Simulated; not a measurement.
# The refractive index n and extinction coefficient k of BaO

BaO (space group Fm3̄m, No. 225), with a = 5.500 Å. The response was computed with LDA, for independent particles, on a mesh of 8 × 8 × 8 k-points, with Gaussian lines of 0.25 eV full width. The curves follow from the dielectric function.

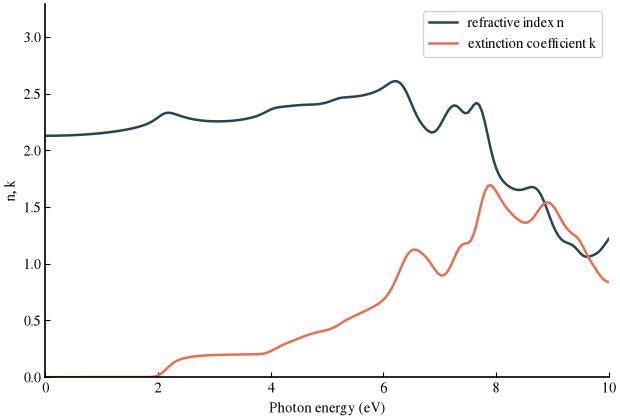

Far below the gap n is 2.13, and at 1 eV it has grown to 2.15. The smallest vertical gap on the mesh is 1.83 eV. n is largest at 6.2 eV, with 2.61. k, which sets how fast the wave dies away, is largest at 7.9 eV (1.69).

Small bumps, above all near the onset, can be left over from the k-mesh. Excitons are missing, so measured absorption is stronger near its onset. Local fields are left out too. Since LDA tends to underestimate gaps, a measured spectrum probably starts at higher energy, and what the run absorbs below the true gap is an error of the functional.

Cost of the run (SCF and optical response, LDA, BaO, 2 atoms, k-mesh 7×7×7, cutoff 420 eV, dense mesh 8×8×8): 3.2 s of wall time on 4 threads of Intel Xeon Platinum 8375C at 2.90GHz (Ice Lake), shared host.
